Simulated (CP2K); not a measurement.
**HNCO (isocyanic acid): B3LYP/6-31G(d) (spherical functions)**

Aim: the vertical singlet–triplet gap of HNCO (isocyanic acid) at B3LYP/6-31G* (spherical functions), from 2 runs. 

The calculation is run with CP2K 2026.2.

6 further runs of the same task are left out: 5 that didn't finish, 1 set aside as unsound or not needed.

**What is known from experiment.**

Double ionization of gaseous HNCO, studied in an effusive jet by photoelectron–photoelectron coincidence at a photon energy of 40.8 eV, sets in at 32.2 ± 0.2 eV and peaks at 32.8 ± 0.3 eV [1]. The peak is reported as the vertical energy, and is therefore the figure to set beside a calculation at the neutral geometry. With the help of a calculation, the band is assigned to the ³A″ ground state of HNCO²⁺, formed by removing one electron each from the 2a″ and 9a′ orbitals [1]. The vertical triple ionization energy is 65 ± 1 eV, derived from spectral onsets in multi-electron coincidence measurements involving C 1s hole and core–valence states [1].

Infrared bands of the monomer isolated in solid argon at 10 K lie at 3511.5 cm⁻¹ (N–H stretch, in a region containing a Fermi resonance doublet), 770.0 cm⁻¹ (HNC bend) and 573.5 cm⁻¹ (NCO bend) [4]. The antisymmetric NCO stretch is at 2259.0 cm⁻¹ [3][4]. For the N–H stretch, anharmonicity places the observed fundamental well below the harmonic frequency, and the argon matrix lowers it by roughly a further 30 cm⁻¹ from the gas-phase position.

A pure HNCO multilayer on gold at 17 K, examined by reflection–absorption infrared spectroscopy, absorbs at 2240 cm⁻¹ (N=C=O asymmetric stretch) and at 3231, 3362 and 3554 cm⁻¹, all three assigned to N–H stretching [2]. These bands belong to the molecular solid and not to the free molecule; hydrogen bonding probably accounts for the two lower N–H positions. The 3554 cm⁻¹ band lies above that of the argon-isolated monomer, which is unusual for a hydrogen-bonded N–H stretch and makes its assignment doubtful.

Sources

[1] "Double and triple ionization of isocyanic acid" (2019, arXiv:1908.11441)
[2] "Hydrogenation at low temperatures does not always lead to saturation: the case of HNCO" (2015, arXiv:1502.03282)
[3] "Structure and IR Spectroscopic Properties of HNCO Complexes with SO2 Isolated in Solid Argon" (2021, doi:10.3390/molecules26216441)
[4] "Experimental FTIR-MI and Theoretical Studies of Isocyanic Acid Aggregates" (2023, doi:10.3390/molecules28031430)

The runs below aren't set against these values.

## 1. Starting point

HNCO: 4 atoms, total charge 0, spin state singlet. SMILES: `N=C=O`. The shape is that of a PBE0-D4/def2-TZVP optimisation.

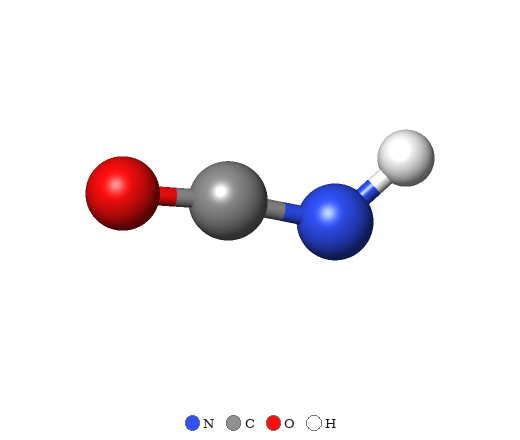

The structure, seen from a chosen angle (nitrogen blue, carbon grey, oxygen red, hydrogen white).

## 2. The energy at B3LYP/6-31G(d) (spherical functions)

Contents of molecule.xyz:

```xyz
4

N      0.505000    -0.390800    -0.422600
C     -0.462300     0.160800     0.046400
O     -1.461800     0.645200     0.383400
H      1.419000    -0.415200    -0.007200
```

Contents of run.inp:

```
&FORCE_EVAL
 METHOD Quickstep
 &DFT
  BASIS_SET_FILE_NAME ./6_31gs.basis
  POTENTIAL_FILE_NAME POTENTIAL
  # Quickstep
  &QS
   METHOD GAPW
   EPS_DEFAULT 1.0E-10
  &END QS
  # real-space grids
  &MGRID
   CUTOFF 280
   REL_CUTOFF 50
   NGRIDS 4
  &END MGRID
  &POISSON
   PERIODIC NONE
   POISSON_SOLVER MULTIPOLE
  &END POISSON
  &SCF
   SCF_GUESS ATOMIC
   EPS_SCF 1.0E-07
   MAX_SCF 150
   ADDED_MOS 3
   &DIAGONALIZATION
    ALGORITHM STANDARD
   &END DIAGONALIZATION
   &MIXING
    METHOD DIRECT_P_MIXING
    ALPHA 0.4
   &END MIXING
  &END SCF
  # functional
  &XC
   &XC_FUNCTIONAL
    &HYB_GGA_XC_B3LYP
    &END HYB_GGA_XC_B3LYP
   &END XC_FUNCTIONAL
   &HF
    FRACTION 0.2
    &SCREENING
     EPS_SCHWARZ 1.0E-10
    &END SCREENING
    &MEMORY
     MAX_MEMORY 1050
    &END MEMORY
   &END HF
  &END XC
  # extra output
  &PRINT
   &MOMENTS
    PERIODIC F
    REFERENCE COM
    MAX_MOMENT 1
   &END MOMENTS
   &MO ON
    ENERGIES T
    OCCUPATION_NUMBERS T
    NDIGITS 6
    &EACH
     QS_SCF 0
    &END EACH
    ADD_LAST NUMERIC
   &END MO
   &LOWDIN ON
   &END LOWDIN
   &HIRSHFELD OFF
   &END HIRSHFELD
  &END PRINT
 &END DFT
 &SUBSYS
  # box in angstrom
  &CELL
   ABC 9.9 8.1 7.8
   PERIODIC NONE
  &END CELL
  &TOPOLOGY
   COORD_FILE_NAME molecule.xyz
   COORD_FILE_FORMAT XYZ
   &CENTER_COORDINATES
   &END CENTER_COORDINATES
  &END TOPOLOGY
  &KIND N
   BASIS_SET 6-31Gs
   POTENTIAL ALL
   LEBEDEV_GRID 194
   RADIAL_GRID 100
  &END KIND
  &KIND C
   BASIS_SET 6-31Gs
   POTENTIAL ALL
   LEBEDEV_GRID 194
   RADIAL_GRID 100
  &END KIND
  &KIND O
   BASIS_SET 6-31Gs
   POTENTIAL ALL
   LEBEDEV_GRID 194
   RADIAL_GRID 100
  &END KIND
  &KIND H
   BASIS_SET 6-31Gs
   POTENTIAL ALL
   LEBEDEV_GRID 194
   RADIAL_GRID 100
  &END KIND
 &END SUBSYS
&END FORCE_EVAL

&GLOBAL
 PROJECT run
 RUN_TYPE ENERGY
 PRINT_LEVEL MEDIUM
&END GLOBAL
```

Run with:

```
$ OMP_NUM_THREADS=1 cp2k.psmp run.inp > run.out
```

The program printed:

```text
CP2K| version string:                                       CP2K version 2026.2
[...]
 GLOBAL| Method name                                                        CP2K
[...]
 GLOBAL| Run type                                                         ENERGY
[...]
 DFT| Spin restricted Kohn-Sham (RKS) calculation                            RKS
 DFT| Multiplicity                                                             1
[...]
 DFT| Charge                                                                   0
[...]
 FUNCTIONAL| HYB_GGA_XC_B3LYP:
[...]
 QS| Method:                                                                GAPW
[...]
 QS| Density cutoff [a.u.]:                                                140.0
[...]
 QS| Relative density cutoff [a.u.]:                                        25.0
[...]
                             - Atoms:                                          4
[...]
                             - Spherical basis functions:                     44
[...]
 Number of electrons:                                                         22
[...]
     1 P_Mix/Diag. 0.40E+00    2.2     0.66710150      -169.2977986080 -1.69E+02
[...]
    16 DIIS/Diag.  0.28E-06    0.7     0.00000009      -168.6730900434 -4.26E-13
  *** SCF run converged in    16 steps ***
[...]
  Overlap energy of the core charge distribution:               0.00001528126588
  Self energy of the core charge distribution:               -151.23291754897375
  Core Hamiltonian energy:                                    -20.63039291327255
  Hartree energy:                                              49.65171290195997
  Exchange-correlation energy:                                 -6.81123291235611
  Hartree-Fock Exchange energy:                                -4.06896525709944
[...]
                     Mulliken Population Analysis
 #  Atom  Element  Kind  Atomic population                           Net charge
       1     N        1          7.575334                             -0.575334
       2     C        2          5.461760                              0.538240
       3     O        3          8.325947                             -0.325947
       4     H        4          0.636959                              0.363041
 # Total charge                             22.000000                 -0.000000
[...]
  Dipole moment [Debye]
    X=  0.2056054E+01 Y= -0.1654620E+00 Z=  0.7470384E+00  Total=      2.1938104
 ENERGY| Total FORCE_EVAL ( QS ) energy [hartree]           -168.673090043434485
[...]
```

Wall time 13 s (1 thread of Arm Neoverse V1, shared host); peak memory 0.4 GiB.

## 3. The triplet at the same level

Contents of mol.inp:

```
&GLOBAL
  PROJECT mol
  RUN_TYPE ENERGY
  PRINT_LEVEL MEDIUM
&END GLOBAL

&FORCE_EVAL
  METHOD QUICKSTEP
  &DFT
    BASIS_SET_FILE_NAME ./6_31gs.basis
    POTENTIAL_FILE_NAME POTENTIAL
    MULTIPLICITY 3
    UNRESTRICTED_KOHN_SHAM T
    &QS
      METHOD GAPW
      EPS_DEFAULT 1.0E-10
    &END QS
    # plane-wave cutoff in Ry
    &MGRID
      CUTOFF 280
      REL_CUTOFF 50
      NGRIDS 4
    &END MGRID
    &POISSON
      PERIODIC NONE
      POISSON_SOLVER MULTIPOLE
    &END POISSON
    # SCF settings
    &SCF
      SCF_GUESS ATOMIC
      EPS_SCF 1.0E-06
      MAX_SCF 30
      &OT
        MINIMIZER DIIS
        PRECONDITIONER FULL_ALL
      &END OT
      &OUTER_SCF
        EPS_SCF 1.0E-06
        MAX_SCF 10
      &END OUTER_SCF
    &END SCF
    # functional
    &XC
      &XC_FUNCTIONAL
        &HYB_GGA_XC_B3LYP
        &END HYB_GGA_XC_B3LYP
      &END XC_FUNCTIONAL
      &HF
        FRACTION 0.2
        &SCREENING
          EPS_SCHWARZ 1.0E-10
        &END SCREENING
        &MEMORY
          MAX_MEMORY 1050
        &END MEMORY
      &END HF
    &END XC
    # extra output
    &PRINT
      &MOMENTS
        PERIODIC F
        REFERENCE COM
        MAX_MOMENT 1
      &END MOMENTS
      &MO_CUBES
        NLUMO 5
        NHOMO -1
        WRITE_CUBE F
      &END MO_CUBES
      &LOWDIN ON
      &END LOWDIN
      &HIRSHFELD OFF
      &END HIRSHFELD
    &END PRINT
  &END DFT
  # structure
  &SUBSYS
    # box in angstrom
    &CELL
      ABC 9.9 8.1 7.8
      PERIODIC NONE
    &END CELL
    &COORD
      N      5.476400     3.544200     3.497000
      C      4.509100     4.095800     3.966000
      O      3.509600     4.580200     4.303000
      H      6.390400     3.519800     3.912400
    &END COORD
    &KIND N
      BASIS_SET 6-31Gs
      POTENTIAL ALL
      LEBEDEV_GRID 194
      RADIAL_GRID 100
    &END KIND
    &KIND C
      BASIS_SET 6-31Gs
      POTENTIAL ALL
      LEBEDEV_GRID 194
      RADIAL_GRID 100
    &END KIND
    &KIND O
      BASIS_SET 6-31Gs
      POTENTIAL ALL
      LEBEDEV_GRID 194
      RADIAL_GRID 100
    &END KIND
    &KIND H
      BASIS_SET 6-31Gs
      POTENTIAL ALL
      LEBEDEV_GRID 194
      RADIAL_GRID 100
    &END KIND
  &END SUBSYS
&END FORCE_EVAL
```

Run with:

```
$ OMP_NUM_THREADS=1 cp2k.psmp -i mol.inp > mol.out 2>&1
```

The program printed:

```text
CP2K| version string:                                       CP2K version 2026.2
[...]
 GLOBAL| Method name                                                        CP2K
[...]
 GLOBAL| Run type                                                         ENERGY
[...]
 DFT| Spin unrestricted (spin-polarized) Kohn-Sham calculation               UKS
 DFT| Multiplicity                                                             3
[...]
 DFT| Charge                                                                   0
[...]
 FUNCTIONAL| HYB_GGA_XC_B3LYP:
[...]
 QS| Method:                                                                GAPW
[...]
 QS| Density cutoff [a.u.]:                                                140.0
[...]
 QS| Relative density cutoff [a.u.]:                                        25.0
[...]
                             - Atoms:                                          4
[...]
                             - Spherical basis functions:                     44
[...]
 Number of electrons:                                                         12
[...]
     1 OT DIIS     0.15E+00    2.7     0.42548854      -152.3113559164 -1.52E+02
[...]
    25 OT DIIS     0.15E+00    1.3     0.00000060      -168.4462046428  8.99E-09
  *** SCF run converged in    25 steps ***
[...]
  Overlap energy of the core charge distribution:               0.00001528126588
  Self energy of the core charge distribution:               -151.23291754897375
  Core Hamiltonian energy:                                    -20.27912590164637
  Hartree energy:                                              49.51968097020798
  Exchange-correlation energy:                                 -6.83359489473364
  Hartree-Fock Exchange energy:                                -4.07991978696139
[...]
                     Mulliken Population Analysis
 #  Atom  Element  Kind  Atomic population (alpha,beta) Net charge  Spin moment
       1     N        1         4.056092     3.295161    -0.351253     0.760931
       2     C        2         3.077818     2.595230     0.326952     0.482587
       3     O        3         4.414623     3.822870    -0.237493     0.591753
       4     H        4         0.451467     0.286739     0.261794     0.164728
 # Total charge and spin       12.000000    10.000000     0.000000     2.000000
[...]
  Dipole moment [Debye]
    X=  0.1503131E+01 Y= -0.1566572E+00 Z=  0.3618505E+00  Total=      1.5539880
[...]
 WARNING : did not converge in ot_eigensolver
 number of iterations          299  exceeded maximum
 current gradient / target gradient   1.5198871969342172E-005  /    1.0000000000000001E-005
[...]
 HOMO - LUMO gap [eV] :    2.823338
 ENERGY| Total FORCE_EVAL ( QS ) energy [hartree]           -168.446204642831816
[...]
```

Run time: 74 s. Hardware: 1 thread of Arm Neoverse V1, shared host; peak memory 0.47 GiB.

## 4. Summary of results

Level: B3LYP/6-31G* (spherical functions).

```
                                        quantity          value
                           singlet: total energy  -168.67309 Eh
                          singlet: dipole moment         2.19 D
                            singlet: HOMO energy       -8.19 eV
                            singlet: LUMO energy        0.29 eV
                          singlet: HOMO–LUMO gap        8.48 eV
                           triplet: total energy  -168.44620 Eh
                          triplet: dipole moment         1.55 D
     triplet: HOMO energy (highest over α and β)       -2.05 eV
                                   triplet: ⟨S²⟩          2.016
vertical energy of the triplet above the singlet       6.174 eV
```

In words: At this shape the triplet lies 6.17 eV (142 kcal/mol) above the singlet.
